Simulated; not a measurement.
## Y_Mg in MgO (Fm-3m), charge 0

Aim: the structure, spin and electronic states of Y_Mg in MgO (Fm-3m) with charge 0. The model is a cell of 54 host atoms with 1 Mg taken out and 1 Y put in.

Method: plane-wave PAW DFT, r2SCAN; relaxation and single points of a defect supercell.

## 1. Starting point

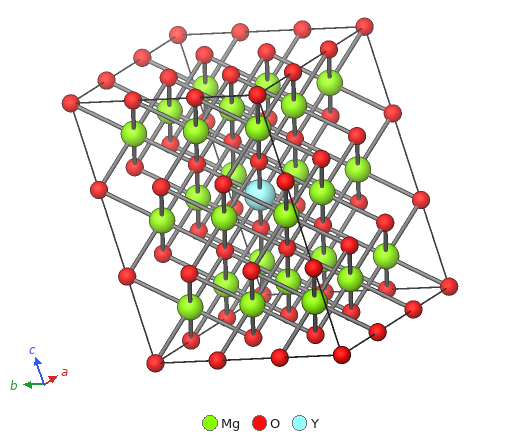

The cell as given, slightly off an axis (magnesium green, oxygen red, yttrium teal). Bonds to atoms that aren't drawn are left out. Some periodic images of atoms are drawn too.

The cell holds 54 atoms: 26 Mg, 27 O and 1 Y. Cell: a = 8.925 Å, b = 8.925 Å, c = 8.925 Å, α = 60.0°, β = 60.0°, γ = 60.0°. It derives from MgO (space group Fm-3m). Nearest the centre at fractional (0.667, 0.667, 0.333): Y51 at 0.00 Å, O28 at 2.10 Å, O44 at 2.10 Å, O32 at 2.10 Å, O34 at 2.10 Å, O46 at 2.10 Å, O50 at 2.10 Å, Mg9 at 2.98 Å.

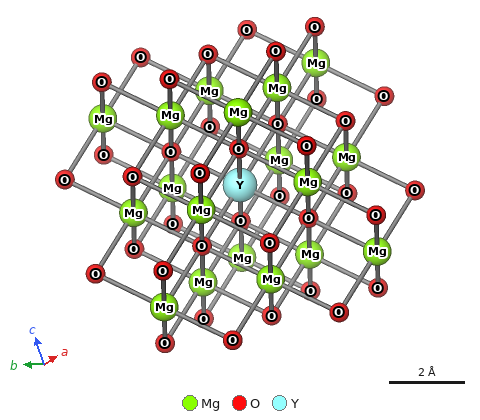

The atoms within 5 Å of the centre.

Known beforehand: the electronic dielectric constant, 3.24, and the static one, 10.37, from a response run on this crystal (DFPT, PBEsol) at that run's own cell.

The cell's shortest repeat is 8.9 Å.

Spin is on, and the cell's moment is fixed at 1 μB.

## 2. Relaxing the atoms, r2SCAN

Random displacements of about 0.05 Å break the site symmetry at the start, so that the relaxation can reach a distorted minimum if there is one. Forces are taken at one point at (¼, ¼, ¼). The electron count is odd, so at least one spin is unpaired; this run locks the moment at 1 μB.

Input file q0_M1.relax/input.yaml:

```yaml
crystal:
  lattice:
    - [0.0, 6.31124291, 6.31124291]
    - [6.31124291, 0.0, 6.31124291]
    - [6.31124291, 6.31124291, 0.0]
  atoms:
    - { symbol: Mg, position: [0.0, 0.0, 0.0] }
    - { symbol: O, position: [0.16666667, 0.16666667, 0.16666667] }
    - { symbol: Mg, position: [0.0, 0.0, 0.33333333] }
    - { symbol: O, position: [0.16666667, 0.16666667, 0.5] }
    - { symbol: Mg, position: [0.0, 0.0, 0.66666667] }
    - { symbol: O, position: [0.16666667, 0.16666667, 0.83333333] }
    - { symbol: Mg, position: [0.0, 0.33333333, 0.0] }
    - { symbol: O, position: [0.16666667, 0.5, 0.16666667] }
    - { symbol: Mg, position: [0.0, 0.33333333, 0.33333333] }
    - { symbol: O, position: [0.16666667, 0.5, 0.5] }
    - { symbol: Mg, position: [0.0, 0.33333333, 0.66666667] }
    - { symbol: O, position: [0.16666667, 0.5, 0.83333333] }
    - { symbol: Mg, position: [0.0, 0.66666667, 0.0] }
    - { symbol: O, position: [0.16666667, 0.83333333, 0.16666667] }
    - { symbol: Mg, position: [0.0, 0.66666667, 0.33333333] }
    - { symbol: O, position: [0.16666667, 0.83333333, 0.5] }
    - { symbol: Mg, position: [0.0, 0.66666667, 0.66666667] }
    - { symbol: O, position: [0.16666667, 0.83333333, 0.83333333] }
    - { symbol: Mg, position: [0.33333333, 0.0, 0.0] }
    - { symbol: O, position: [0.5, 0.16666667, 0.16666667] }
    - { symbol: Mg, position: [0.33333333, 0.0, 0.33333333] }
    - { symbol: O, position: [0.5, 0.16666667, 0.5] }
    - { symbol: Mg, position: [0.33333333, 0.0, 0.66666667] }
    - { symbol: O, position: [0.5, 0.16666667, 0.83333333] }
    - { symbol: Mg, position: [0.33333333, 0.33333333, 0.0] }
    - { symbol: O, position: [0.5, 0.5, 0.16666667] }
    - { symbol: Mg, position: [0.33333333, 0.33333333, 0.33333333] }
    - { symbol: O, position: [0.5, 0.5, 0.5] }
    - { symbol: Mg, position: [0.33333333, 0.33333333, 0.66666667] }
    - { symbol: O, position: [0.5, 0.5, 0.83333333] }
    - { symbol: Mg, position: [0.33333333, 0.66666667, 0.0] }
    - { symbol: O, position: [0.5, 0.83333333, 0.16666667] }
    - { symbol: Mg, position: [0.33333333, 0.66666667, 0.33333333] }
    - { symbol: O, position: [0.5, 0.83333333, 0.5] }
    - { symbol: Mg, position: [0.33333333, 0.66666667, 0.66666667] }
    - { symbol: O, position: [0.5, 0.83333333, 0.83333333] }
    - { symbol: Mg, position: [0.66666667, 0.0, 0.0] }
    - { symbol: O, position: [0.83333333, 0.16666667, 0.16666667] }
    - { symbol: Mg, position: [0.66666667, 0.0, 0.33333333] }
    - { symbol: O, position: [0.83333333, 0.16666667, 0.5] }
    - { symbol: Mg, position: [0.66666667, 0.0, 0.66666667] }
    - { symbol: O, position: [0.83333333, 0.16666667, 0.83333333] }
    - { symbol: Mg, position: [0.66666667, 0.33333333, 0.0] }
    - { symbol: O, position: [0.83333333, 0.5, 0.16666667] }
    - { symbol: Mg, position: [0.66666667, 0.33333333, 0.33333333] }
    - { symbol: O, position: [0.83333333, 0.5, 0.5] }
    - { symbol: Mg, position: [0.66666667, 0.33333333, 0.66666667] }
    - { symbol: O, position: [0.83333333, 0.5, 0.83333333] }
    - { symbol: Mg, position: [0.66666667, 0.66666667, 0.0] }
    - { symbol: O, position: [0.83333333, 0.83333333, 0.16666667] }
    - { symbol: "Y", position: [0.66666667, 0.66666667, 0.33333333] }
    - { symbol: O, position: [0.83333333, 0.83333333, 0.5] }
    - { symbol: Mg, position: [0.66666667, 0.66666667, 0.66666667] }
    - { symbol: O, position: [0.83333333, 0.83333333, 0.83333333] }
  host:
    repeats: [3, 3, 3]
    atoms:
      - { symbol: Mg, position: [0.0, 0.0, 0.0] }
      - { symbol: O, position: [0.5, 0.5, 0.5] }
basis:
  ecutwfc: 500
  xc_grid: 2
hamiltonian:
  xc: r2scan
  pseudopotentials: { kind: paw, paw: { folder: soft_1 } }
kpoints:
  mp_grid: { grid: [1, 1, 1], shift: [0.25, 0.25, 0.25] }
magnetization:
  spin_polarized: true
  initial_magnetization: 1
  spin_locking: { lock_magnetization: hard }
scf:
  occupations: { method: fixed }
  max_iter: 100
output:
  forces: true
  charged_corrections:
    epsilon: 3.24
    static_epsilon: 10.37
    defect_position: [0.666667, 0.666667, 0.333333]
relax:
  f_tol: 0.02
  max_steps: 80
  random_displacement: { amplitude: 0.05, seed: 941 }
checkpoint:
  write: "../q0_M1.relax.run"
  compress: false
  write_wavefunctions: true
  write_every: 100000
```

Command:

```bash
$ dft run input.yaml --threads 4 --pin off --max-ram 7536MiB --backend cpu --events-out ev --progress --plain --runs-dir out
```

Numbers of over 12 decimals in the logs are rounded to 6 here.

Output:

```text
[... repeated set-up lines and file paths are left out, and long positions are rounded to six places ...]
Warning: This run holds its total moment fixed (magnetization.spin_locking.lock_magnetization: hard) and mixes its density by anderson or broyden (scf.mixing.algorithm, typed or taken by auto). [...]
Engine: dft, aarch64-unknown-linux-gnu
Pseudopotentials: kind: paw
Pseudopotential: Mg, paw, valence charge 10, recommended cutoff 500 eV (meta_gga), soft_1/Mg.paw
Pseudopotential: O, paw, valence charge 6, recommended cutoff 500 eV (meta_gga), soft_1/O.paw
Pseudopotential: Y, paw, valence charge 11, recommended cutoff 500 eV (meta_gga), soft_1/Y.paw
Functional definition: r2SCAN
  parameter k0 = 0.174
  parameter k1 = 0.065
  parameter a1 = 4.9479
  exchange = r2scan_x(k0 = k0, k1 = k1, a1 = a1)
  correlation = r2scan_c
Crystal: 54 atoms, lattice volume = 502.776 Å³
Basis set: ecut = 500 eV, 12675 PW (Γ), exchange–correlation on 144×144×144 points (8 copies of the dense FFT grid, shifted against one another)
Bands: 271, of which v1, the nominal top of the filled ones, is band 217 counted from 1 (216 counted from 0)
Symmetry: 1 space group operations
k-points: 1
Non-local potential: Mg, projectors of the file, l = 0: 3, l = 1: 2, l = 2: 1
Non-local potential: O, projectors of the file, l = 0: 2, l = 1: 2, l = 2: 1
Non-local potential: Y, projectors of the file, l = 0: 3, l = 1: 2, l = 2: 2, l = 3: 1
PAW form: soft (Blöchl's): semilocal exchange-correlation on the pseudo side does not see the compensation charge
PAW frozen core: Mg, regenerated for the run's functional (the file was generated under x = pbe(κ = 0.804, μ = 0.219515), c = pbe(β = 0.066725))
PAW frozen core: O, regenerated for the run's functional (the file was generated under x = pbe(κ = 0.804, μ = 0.219515), c = pbe(β = 0.066725))
PAW frozen core: Y, regenerated for the run's functional (the file was generated under x = pbe(κ = 0.804, μ = 0.219515), c = pbe(β = 0.066725))
PAW one-centre angular grid: Mg, 302 points (default); XC on 224 Gauss nodes
PAW one-centre angular grid: O, 302 points (default); XC on 160 Gauss nodes
PAW one-centre angular grid: Y, 590 points (default); XC on 160 Gauss nodes
Initial density: superposition of atomic densities (chi_scale 0.1, normalization cell, long waves kept (reshape's long-wave potential 0.06 eV rms))
Starting moments: Σ|m| = 1 μB on 54 of 54 sites
Initial wavefunctions: pseudopotential atomic-orbital guess
Functional: x = r2scan, c = r2scan; τ floored in thin density (d = 2e-4 eV/Å³)
SCF iter   1: F=—  HF=-69372.053673 eV  |F-HF|=—  |Δ(HF+E_count)|=         —  Δρ=4.09e-2 (↑3.71e-2 ↓4.09e-2)  dr2=1.75e1  dr2_τ=5.33e-1  dr2_m=2.06e-2  M=1.000 μB ∫|m|=1.001 μB  β_m=1.20  ethr=3.10e-3  ⟨swp⟩=5.0  Hψ=1550  notcnv=0  defer=102
preconditioner: auto → Resta (q_TF=auto, 2.661 Å⁻¹)  ε∞=3.1  [insulator: Δε(μ)=0.332 eV  Ē_g=16.760 eV  n_scr=168 (ndim 8)  ℏωp=24.4 eV  f_vac=0.000  ε∞_Penn≈3.1]
spin=Collinear: Resta preconditioning applied to the charge; magnetization (m = ρ↑ − ρ↓) channel mixes plain (no charge-response kernel on spin).
SCF iter   2: F=—  HF=-69377.611139 eV  |F-HF|=—  |Δ(HF+E_count)|=    5.56e0  Δρ=2.76e-2 (↑2.76e-2 ↓2.71e-2)  dr2=9.10e0  dr2_τ=8.21e-2  dr2_m=8.33e-4  M=1.000 μB ∫|m|=1.037 μB  β_m=1.20  ethr=3.10e-3  ⟨swp⟩=3.0  Hψ=987  notcnv=0  defer=102  κ⁻¹=1.0e0(r=1)
SCF iter   3: F=—  HF=-69381.390910 eV  |F-HF|=—  |Δ(HF+E_count)|=    3.78e0  Δρ=9.28e-3 (↑8.62e-3 ↓9.28e-3)  dr2=1.05e0  dr2_τ=2.07e-2  dr2_m=3.68e-3  M=1.000 μB ∫|m|=1.035 μB  β_m=1.20  ethr=2.10e-3  ⟨swp⟩=3.0  Hψ=836  notcnv=0  defer=102  κ⁻¹=1.0e-1(r=2)
SCF iter   4: F=—  HF=-69382.352856 eV  |F-HF|=—  |Δ(HF+E_count)|=   9.62e-1  Δρ=4.42e-3 (↑4.15e-3 ↓4.42e-3)  dr2=1.59e-1  dr2_τ=3.42e-3  dr2_m=7.49e-4  M=1.000 μB ∫|m|=1.032 μB  β_m=1.20  ethr=2.43e-4  ⟨swp⟩=4.0  Hψ=996  notcnv=0  defer=105  κ⁻¹=6.7e-3(r=3)
SCF iter   5: F=—  HF=-69382.426821 eV  |F-HF|=—  |Δ(HF+E_count)|=   7.40e-2  Δρ=1.60e-3 (↑1.60e-3 ↓1.36e-3)  dr2=2.03e-2  dr2_τ=3.74e-4  dr2_m=1.23e-3  M=1.000 μB ∫|m|=1.028 μB  β_m=1.20  ethr=3.68e-5  ⟨swp⟩=2.5  Hψ=880  notcnv=0  defer=105  κ⁻¹=2.9e-3(r=4)
SCF iter   6: F=—  HF=-69382.444769 eV  |F-HF|=—  |Δ(HF+E_count)|=   1.79e-2  Δρ=4.75e-4 (↑4.75e-4 ↓4.64e-4)  dr2=1.71e-3  dr2_τ=6.48e-5  dr2_m=1.08e-5  M=1.000 μB ∫|m|=1.027 μB  β_m=1.20  ethr=4.68e-6  ⟨swp⟩=3.0  Hψ=881  notcnv=0  defer=105  κ⁻¹=1.8e-4(r=5)
SCF iter   7: F=—  HF=-69382.448785 eV  |F-HF|=—  |Δ(HF+E_count)|=   4.02e-3  Δρ=2.65e-4 (↑2.65e-4 ↓2.64e-4)  dr2=4.41e-4  dr2_τ=2.05e-5  dr2_m=9.53e-7  M=1.000 μB ∫|m|=1.027 μB  β_m=1.20  ethr=3.96e-7  ⟨swp⟩=2.0  Hψ=977  notcnv=0  defer=105  κ⁻¹=3.2e-5(r=6)
SCF iter   8: F=—  HF=-69382.450358 eV  |F-HF|=—  |Δ(HF+E_count)|=   1.57e-3  Δρ=1.22e-4 (↑1.22e-4 ↓1.22e-4)  dr2=1.20e-4  dr2_τ=4.35e-6  dr2_m=4.30e-8  M=1.000 μB ∫|m|=1.027 μB  β_m=1.20  ethr=1.02e-7  ⟨swp⟩=2.0  Hψ=833  notcnv=0  defer=105  κ⁻¹=5.1e-6(r=7)
SCF iter   9: F=—  HF=-69382.450667 eV  |F-HF|=—  |Δ(HF+E_count)|=   3.09e-4  Δρ=2.88e-5 (↑2.88e-5 ↓2.79e-5)  dr2=8.27e-6  dr2_τ=1.38e-7  dr2_m=4.20e-8  M=1.000 μB ∫|m|=1.027 μB  β_m=1.20  ethr=2.78e-8  ⟨swp⟩=2.0  Hψ=874  notcnv=0  defer=105  κ⁻¹=4.3e-7(r=8)
SCF iter  10: F=—  HF=-69382.450670 eV  |F-HF|=—  |Δ(HF+E_count)|=   3.54e-6  Δρ=1.55e-5 (↑1.51e-5 ↓1.55e-5)  dr2=1.77e-6  dr2_τ=4.56e-8  dr2_m=1.35e-8  M=1.000 μB ∫|m|=1.027 μB  β_m=1.20  ethr=1.91e-9  ⟨swp⟩=3.0  Hψ=1188  notcnv=0  κ⁻¹=2.8e-7(r=8)
SCF iter  11: F=-69382.450675 eV  HF=-69382.450675 eV  |F-HF|=8.25e-7  |Δ(HF+E_count)|=   4.32e-6  Δρ=5.87e-6 (↑5.87e-6 ↓5.70e-6)  dr2=2.32e-7  dr2_τ=1.08e-8  dr2_m=3.11e-9  M=1.000 μB ∫|m|=1.027 μB  ethr=4.09e-10  ⟨swp⟩=3.0  Hψ=1359  notcnv=0
SCF 1 converged in 11 iterations: F = -69382.450675 eV  dr2 = 2.32e-7
  greatest PAW one-centre occupation: 1.000 electrons in one spin orbital (limit 2), on the Mg atom at site 20 (counted from 0), in its partial waves of l = 0
relax step   1: F+E_penalty+E_count = -69382.45067545 eV  Δ(F+E_penalty+E_count) = +0.000e0 eV  max|allowed force component| = 2.152e0 eV/Å  Δτ_max = 0.0000 Å  (11 SCF iters, dr2 threshold 1.00e-5 eV, accepted)
[... the SCF cycles and remarks between the steps are left out from here to the last step ...]
relax step   2: F+E_penalty+E_count = -69383.58095844 eV  Δ(F+E_penalty+E_count) = -1.130e0 eV  max|allowed force component| = 6.288e-1 eV/Å  Δτ_max = 0.0793 Å  (7 SCF iters, dr2 threshold 1.00e-4 eV, accepted)
relax step   3: F+E_penalty+E_count = -69383.93619859 eV  Δ(F+E_penalty+E_count) = -3.552e-1 eV  max|allowed force component| = 3.964e-2 eV/Å  Δτ_max = 0.0523 Å  (8 SCF iters, dr2 threshold 2.47e-5 eV, accepted)
SCF iter   1: F=—  HF=-69383.936657 eV  |F-HF|=—  |Δ(HF+E_count)|=         —  Δρ=2.51e-4 (↑2.43e-4 ↓2.51e-4)  dr2=7.64e-4  dr2_τ=2.69e-3  dr2_m=6.46e-6  M=1.000 μB ∫|m|=1.026 μB  β_m=1.20  ethr=2.72e-6  ⟨swp⟩=5.0  Hψ=976  notcnv=0  defer=105
SCF iter   2: F=—  HF=-69383.936412 eV  |F-HF|=—  |Δ(HF+E_count)|=   2.45e-4  Δρ=1.79e-4 (↑1.79e-4 ↓1.78e-4)  dr2=4.22e-4  dr2_τ=8.45e-6  dr2_m=1.21e-7  M=1.000 μB ∫|m|=1.026 μB  β_m=1.20  ethr=1.76e-7  ⟨swp⟩=2.0  Hψ=807  notcnv=0  defer=105  κ⁻¹=1.0e0(r=1)
SCF iter   3: F=—  HF=-69383.936439 eV  |F-HF|=—  |Δ(HF+E_count)|=   2.66e-5  Δρ=8.76e-5 (↑8.61e-5 ↓8.76e-5)  dr2=1.00e-4  dr2_τ=2.24e-6  dr2_m=1.24e-7  M=1.000 μB ∫|m|=1.026 μB  β_m=1.20  ethr=9.74e-8  ⟨swp⟩=2.5  Hψ=859  notcnv=0  defer=101  κ⁻¹=4.2e-2(r=2)
SCF iter   4: F=—  HF=-69383.937078 eV  |F-HF|=—  |Δ(HF+E_count)|=   6.39e-4  Δρ=2.23e-5 (↑2.18e-5 ↓2.23e-5)  dr2=6.34e-6  dr2_τ=9.36e-8  dr2_m=2.33e-8  M=1.000 μB ∫|m|=1.026 μB  β_m=1.20  ethr=2.31e-8  ⟨swp⟩=2.0  Hψ=862  notcnv=0  defer=101  κ⁻¹=8.6e-4(r=3)
SCF iter   5: F=—  HF=-69383.937080 eV  |F-HF|=—  |Δ(HF+E_count)|=   2.60e-6  Δρ=1.31e-5 (↑1.31e-5 ↓1.15e-5)  dr2=1.89e-6  dr2_τ=2.99e-8  dr2_m=1.97e-8  M=1.000 μB ∫|m|=1.026 μB  β_m=1.20  ethr=1.46e-9  ⟨swp⟩=2.0  Hψ=710  notcnv=0  defer=101  κ⁻¹=2.8e-4(r=4)
SCF iter   6: F=—  HF=-69383.937081 eV  |F-HF|=—  |Δ(HF+E_count)|=   6.80e-7  Δρ=6.33e-6 (↑4.97e-6 ↓6.33e-6)  dr2=3.81e-7  dr2_τ=7.01e-9  dr2_m=8.83e-9  M=1.000 μB ∫|m|=1.026 μB  β_m=1.20  ethr=4.36e-10  ⟨swp⟩=2.0  Hψ=604  notcnv=0  defer=101  κ⁻¹=8.5e-5(r=5)
SCF iter   7: F=—  HF=-69383.937081 eV  |F-HF|=—  |Δ(HF+E_count)|=   1.66e-7  Δρ=1.86e-6 (↑1.86e-6 ↓1.68e-6)  dr2=3.67e-8  dr2_τ=1.00e-9  dr2_m=9.02e-10  M=1.000 μB ∫|m|=1.026 μB  β_m=1.20  ethr=2.31e-11  ⟨swp⟩=3.0  Hψ=1416  notcnv=0  κ⁻¹=1.7e-5(r=6)
SCF iter   8: F=-69383.937081 eV  HF=-69383.937081 eV  |F-HF|=1.18e-8  |Δ(HF+E_count)|=   2.94e-8  Δρ=1.03e-6 (↑1.03e-6 ↓1.01e-6)  dr2=1.12e-8  dr2_τ=2.75e-10  dr2_m=1.80e-11  M=1.000 μB ∫|m|=1.026 μB  ethr=8.48e-12  ⟨swp⟩=2.5  Hψ=984  notcnv=0
SCF 4 converged in 8 iterations: F = -69383.937081 eV  dr2 = 1.12e-8
relax step   4: F+E_penalty+E_count = -69383.93708127 eV  Δ(F+E_penalty+E_count) = -8.827e-4 eV  max|allowed force component| = 1.509e-2 eV/Å  Δτ_max = 0.0068 Å  (8 SCF iters, accepted)
NSCF: frozen V_eff on 1 k-points
the band table was solved once a step of the walk had ended and its energy, with any forces and stress, was formed, with the checks that follow a solve (2269 applications of the Hamiltonian). They found nothing against the state; [...]
iter 1 solved again at ethr=2.60e-12 eV; its pass at ethr=3.10e-3 eV (dr2=1.12e-8 eV) is discarded
SCF iter   1: F=—  HF=-69383.937081 eV  |F-HF|=—  |Δ(HF+E_count)|=         —  Δρ=1.03e-6 (↑1.03e-6 ↓1.01e-6)  dr2=1.12e-8  dr2_τ=2.76e-10  dr2_m=1.78e-11  M=1.000 μB ∫|m|=1.026 μB  β_m=1.20  ethr=2.60e-12  ⟨swp⟩=2.5  Hψ=1804  notcnv=0
SCF iter   2: F=-69383.937081 eV  HF=-69383.937081 eV  |F-HF|=6.87e-9  |Δ(HF+E_count)|=   6.08e-9  Δρ=7.46e-7 (↑7.44e-7 ↓7.46e-7)  dr2=6.19e-9  dr2_τ=1.49e-10  dr2_m=7.67e-13  M=1.000 μB ∫|m|=1.026 μB  ethr=2.60e-12  ⟨swp⟩=2.0  Hψ=983  notcnv=0
SCF 5 converged in 2 iterations: F = -69383.937081 eV  dr2 = 6.19e-9
NSCF: frozen V_eff on 1 k-points
the band table was solved once a step of the walk had ended and its energy, with any forces and stress, was formed, with the checks that follow a solve (1583 applications of the Hamiltonian). They found nothing against the state; [...]
SCF converged after 2 iterations
Stability not checked: this state was not tested for a lower state beside it, because the mixer in use, unlike msr1, does not test its closes by its own steps (another_mixer; see scf.mixing.algorithm and scf.lower_state_search)
Magnetization: 1.0000 μB (217.0000 up, 216.0000 down)
Absolute magnetization: 1.0260 μB (∫|ρ↑−ρ↓|, with the PAW one-centre terms)
Spin contamination: 0.0001 ħ² per cell (⟨S²⟩ above its minimum at these occupations)
Per-site moments (μB) at R_I (Å): [(0.0041245, 0.843357), (0.00939666, 0.850791), (0.0060007, 0.867417), [... 51 left out ...]
Free energy (F): -69383.937081 eV
Harris-Foulkes:  -69383.937081 eV  (|F-HF|=6.87e-9)
Internal energy: -69383.937081 eV  (E = F + TS)
E sigma→0 (E₀):  -69383.937081 eV
Fermi energy:    14.189488 (↑ 14.189488, ↓ 8.038801) eV
--- Per-component energies (eV) ---
  E_band       = -8057.453525
  E_kinetic    = 6874.796729
  E_local      = -44573.822327  (includes V_loc(G=0)·N_el)
  E_nonlocal   = 6493.289580
  E_hartree    = 14847.792732
  E_xc         = -2822.820484
  E_vxc        = -4045.721318  (∫ρ·V_xc dr)
  E_paw        = -15195.289158  (= ΣΔE_a)
  E_vpaw       = -2757.189272  (= ΣTr[D̂ρ^β])
  E_aug_tail   = 0.007466  (compensation charges beyond the density's cutoff)
  E_vtau       = 255.600282  (kinetic-family band-sum trace: ∫τ·v_τ [+ j·A + Jᵃ·Aᵃ] dr)
  E_ewald      = -35006.193846
  E_core_change = -1.697773  (= ΣΔE_core)
  E_smearing   = -0.000000  (= −TS)
  E_closure    = 0.000000  (closes the sum)
  Σ components = -69383.937081   (vs F -69383.937081, Δ=0.00e0)
--- Forces (eV/Å), atoms counted from 1 ---
  atom   1  Mg     0.00084855     0.00099904    -0.00394454
  atom   2  O      0.00169027     0.00343111    -0.00131262
  [... 25 atoms left out ...]
  atom  28  O     -0.01550362    -0.01325266    -0.00657042
  [... 3 atoms left out ...]
  atom  32  O     -0.01304679    -0.00717471    -0.01358467
  [... 1 atom left out ...]
  atom  34  O      0.00805126     0.01241847     0.01508094
  atom  35  Mg    -0.00830430    -0.00025536     0.00818190
  [... 8 atoms left out ...]
  atom  44  O     -0.00789618    -0.01262280    -0.01402768
  [... 1 atom left out ...]
  atom  46  O      0.01163627     0.00666235     0.01413280
  atom  47  Mg     0.00142687    -0.00860617     0.00862611
  [... 2 atoms left out ...]
  atom  50  O      0.01339287     0.01410002     0.00720800
  atom  51  Y      0.00070300    -0.00010754    -0.00140407
  [... 1 atom left out ...]
  atom  53  Mg     0.00104667     0.00164674     0.00058822
  [... 1 atom left out ...]
  max |Σ_I F_I| component: 2.26e-2 eV/Å
--- Band table (eV) ---
  k-point 0 ↑: bands = ["-66.8519", "-66.8504", "-66.8499", "-66.8494", [... 263 left out ...] "21.5521", "21.5621", "21.5625", "21.6554"]
  k-point 0 ↓: bands = ["-66.8469", "-66.8454", "-66.8449", "-66.8444", [... 263 left out ...] "21.6375", "21.6423", "21.6427", "21.7161"]
--- Relaxed structure (4 steps of the walk, 4 accepted, 0 SCFs on fresh bases) ---
  F+E_penalty+E_count = -69383.93708127 eV   max|allowed force component| = 1.509e-2 eV/Å
  atoms:
    - { symbol: Mg, position: [0.002921, 0.000940, -0.002851] }
    - { symbol: O, position: [0.167853, 0.165896, 0.165043] }
    [... 25 atoms left out ...]
    - { symbol: O, position: [0.494745, 0.492853, 0.506239] }
    [... 3 atoms left out ...]
    - { symbol: O, position: [0.494777, 0.839829, 0.159221] }
    [... 1 atom left out ...]
    - { symbol: O, position: [0.493924, 0.838969, 0.505406] }
    - { symbol: Mg, position: [0.327316, 0.665905, 0.672854] }
    [... 8 atoms left out ...]
    - { symbol: O, position: [0.841765, 0.492838, 0.159212] }
    [... 1 atom left out ...]
    - { symbol: O, position: [0.840913, 0.491993, 0.505398] }
    - { symbol: Mg, position: [0.667881, 0.325343, 0.672808] }
    [... 2 atoms left out ...]
    - { symbol: O, position: [0.840927, 0.838989, 0.158376] }
    - { symbol: Y, position: [0.667847, 0.665916, 0.332305] }
    [... 1 atom left out ...]
    - { symbol: Mg, position: [0.667761, 0.665813, 0.672724] }
    [... 1 atom left out ...]
```

The job ended after 1.7 min (4 threads of Arm Neoverse V2, shared host; peak memory 2.5 GiB; 6.6 min of CPU time).

[end of part 1 of 2]

[Logs are printed without paths, hosts, clocks, repeated set-up lines and the standing remarks that a program may print on its own settings, such as how far it seeks lower states.]

[Hosts, paths, dates, database ids (printed as entryN), source tags and the programs' standing remarks are cut or masked in the printed files.]

[A defect's name tells the site on which it was built; relaxed atoms can leave that site.]

[For some hosts the program warned that the k-mesh of the response run may be too coarse for force constants and the static dielectric constant; such warnings are not shown here.]
